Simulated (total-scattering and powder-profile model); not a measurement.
# Peak width and particle size: GeSe

GeSe in the orthorhombic space group Pnma; a = 10.790 Å, b = 3.820 Å and c = 4.380 Å. The scattering of X-rays by spheres cut from this crystal, 1.2, 2 and 3 nm across, was summed over all pairs of atoms (Debye's formula). The particles keep the crystal's positions; real surfaces would relax.

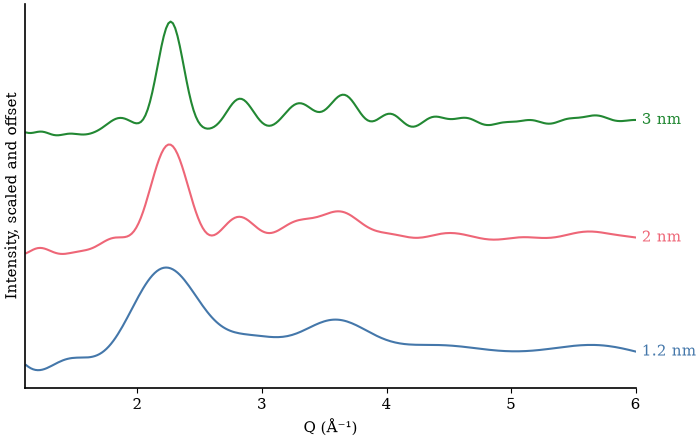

The strongest peak of the largest particle stands at 2.27 Å⁻¹. Its width at half height, counted from the valleys beside it, shrinks from 0.60 Å⁻¹ at 1.2 nm to 0.23 Å⁻¹ at 3 nm. A sphere of diameter D gives peaks about 7/D wide, 0.23 Å⁻¹ for 3 nm. The smallest particle has only 42 atoms, the largest 635. With so few, the lines of the crystal become broad humps.

Unless a measurement is named, the values are calculated.

Measured cost of a run of the study that this comes from (pymatgen, X-ray powder pattern, GeSe): 1.3 s on 1 thread of Arm Neoverse V2, shared host.
